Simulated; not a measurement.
# Majority and minority bands of GaFe₃

GaFe₃, cubic, space group Pm3̄m (No. 221), with a = 3.701 Å. Its bands are unfolded onto a lattice whose cell is four times smaller. The run ends with a net moment of 7.4 μB a cell. Computed with r²SCAN (a plane-wave cutoff of 500 eV and 10 × 10 × 10 k-points). Zero is the Fermi level.

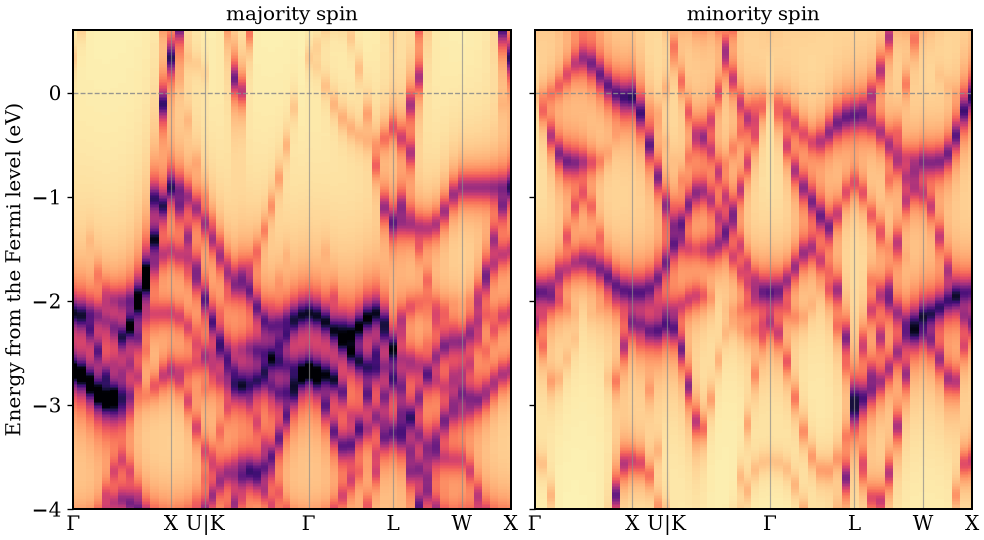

Both spins have states at or near the Fermi level along this path. The state was reached from one start with parallel moments; other magnetic orders weren't compared here. r²SCAN tends to exaggerate moments in metals, and gives one to some in which none is measured. For this picture levels are drawn 200 meV wide (full width at half height); dark means much weight. Spin–orbit coupling is left out.

Cost of the run (SCF, states at listed k-points, bands and DOS, r2SCAN, spin-polarised, GaFe3, 4 atoms, k-mesh 10×10×10, cutoff 500 eV, dense mesh 14×14×14): 18 s of wall time on 4 threads of Intel Xeon Platinum 8488C (Sapphire Rapids), shared host.
